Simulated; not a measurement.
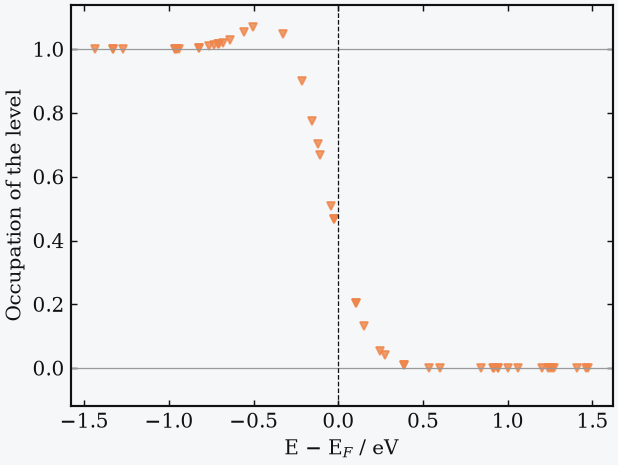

Occupations of the one-electron levels of the k mesh against their energy, from a run on ZrZn (slab), 6 atoms in the cell, with the program.

Which smearing scheme was used (Fermi-Dirac, Gaussian, Methfessel-Paxton or cold), and about what width?

Answer. cold (Marzari-Vanderbilt) smearing with a width of 0.3 eV. The occupations overshoot 1 below the Fermi level (up to 1.07) but never turn negative, and they are not symmetric about it.

Is that width safe?

Answer. It is wide: energies, forces and moments pick up smearing errors, and small gaps get partly filled, so it should be reduced or extrapolated to zero width.

The run behind this (6 atoms in its input) took 9.7 s (wall time) on one thread of Arm Neoverse V2. The host was shared with other jobs. The program was a development build.
